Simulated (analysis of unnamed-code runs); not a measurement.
# Image-charge correction for Ti_Al in AlP, charge +1

Ti on an Al site in AlP (F4̄3m), in a supercell of 54 atoms by PBEsol in Quantum ESPRESSO. The plot shows how the electrostatic potential at each atom differs from that in the perfect host once the defect carries the charge +1, beside the potential of a point charge in the host's dielectric, repeated with the cell.

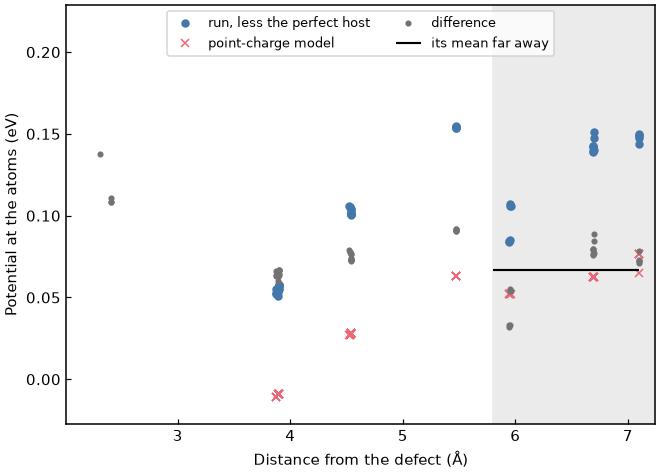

Near the defect the model needn't fit, since the charge is spread out and the atoms there have moved; far away the two should differ by a constant alone. The shaded range begins at 5.8 Å, the radius of the largest sphere that fits into the cell around the defect. Over the 19 atoms there the difference averages 0.067 eV, with a spread of 0.018 eV. The correction to the formation energy is the model's energy plus the charge times that shift: 0.186 + (+1) × (0.067) = 0.253 eV. The marks of four atoms near the defect lie partly outside the plot.

Unless a measurement is named, the values are calculated.

Measured cost of this study's runs, whether or not they are used above (Quantum ESPRESSO's pw.x and pp.x, TiAl26P27, 54 atoms), all on 4 MPI ranks of Arm Neoverse V1, shared host:

| run | level | charge | k-mesh | cutoff | wall time |
| --- | --- | --- | --- | --- | --- |
| relaxation of atoms and post-processing | PBEsol | +1 | – | 367.4 eV | 8.3 min |
| relaxation of atoms and post-processing | PBEsol, spin-polarised | 0 | – | 367.4 eV | 13 min |
| relaxation of atoms and post-processing | PBEsol | +1 | – | 544.2 eV | 18 min |
| SCF and post-processing | PBEsol | +1 | 2×2×2 | 544.2 eV | 9.3 min |
| relaxation of atoms and post-processing | PBEsol, spin-polarised | 0 | – | 544.2 eV | 12 min |
| SCF and post-processing | PBEsol, spin-polarised | 0 | 2×2×2 | 544.2 eV | 20 min |
